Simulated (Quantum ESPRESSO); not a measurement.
Consider AlN, space group F-43m.

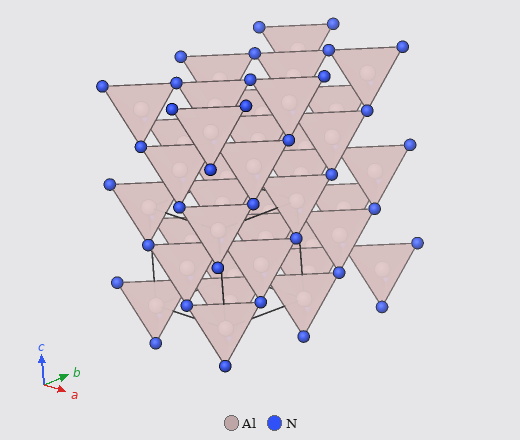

The structure (aluminium light grey, nitrogen blue). 1×2×2 conventional cells are drawn. Some periodic images of atoms are drawn too.

```
Al N
1.0
    -2.17428    0.00000    2.17428
     0.00000    2.17428    2.17428
    -2.17428    2.17428    0.00000
Al N
1 1
Direct
  0.00000 0.00000 0.00000
  0.75000 0.75000 0.75000
```

Method: DFT LDA, scalar-relativistic, plane waves, GBRV ultrasoft pseudopotentials (Quantum ESPRESSO 7.5). Run with cutoff 55 Ry, 8×8×8 k-mesh, fixed occupations, acoustic sum rule “simple”.

Unit eigenvectors of the mass-weighted matrix after the sum rule; no LO-TO term.

Predict the vibrational modes at Γ.

2 atoms give 6 modes, of which three are translations at zero and 3 are optical. In the optical mode the centre of mass rests, so N takes the share M(Al)/(M(N) + M(Al)) = 66 % of the kinetic energy. The highest mode in this list at Γ, 667.5 cm⁻¹, has its largest share on N (66 % of the kinetic energy).

Modes at Γ, with each element's share of the kinetic energy:

| mode | frequency (cm⁻¹) | symmetry | Al % | N % |
| --- | --- | --- | --- | --- |
| 1 | 0.0 | acoustic | 66 | 34 |
| 2 | 0.0 | acoustic | 66 | 34 |
| 3 | 0.0 | acoustic | 66 | 34 |
| 4 | 667.5 | T2 | 34 | 66 |
| 5 | 667.5 | T2 | 34 | 66 |
| 6 | 667.5 | T2 | 34 | 66 |

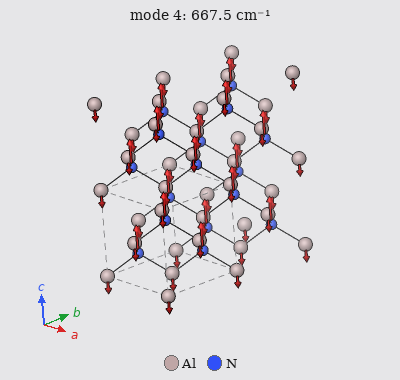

Displacement patterns of mode 4 at Γ; arrows are exaggerated. Bonds to atoms that aren't drawn are left out. 1×2×2 conventional cells are drawn.

Wall times in the study that this comes from, which may hold more runs than are used here (LDA, AlN, 2 atoms, k-mesh 8×8×8, cutoff 55 Ry), on shared hosts:

| program | run | hardware | wall time |
| --- | --- | --- | --- |
| Quantum ESPRESSO's pw.x | SCF | 4 MPI ranks of Intel Xeon at 2.60GHz (Ice Lake) | 3 s |
| Quantum ESPRESSO's ph.x | phonons by linear response | 4 MPI ranks of Intel Xeon at 2.60GHz (Ice Lake) | 15 s |
| Quantum ESPRESSO's dynmat.x | zone-centre modes, IR and Raman | 1 thread of Intel Xeon at 2.60GHz (Ice Lake) | 0.66 s |

Each time is that of one step. Some steps read the files of earlier runs, which need not all be listed here.

[Host names and launcher messages were left out of these logs when they were recorded.]

[Logs are printed without paths, hosts, clocks, repeated set-up lines and the standing remarks that a program may print on its own settings, such as how far it seeks lower states.]

[Hosts, paths, dates, database ids (printed as entryN), source tags and the programs' standing remarks are cut or masked in the printed files.]
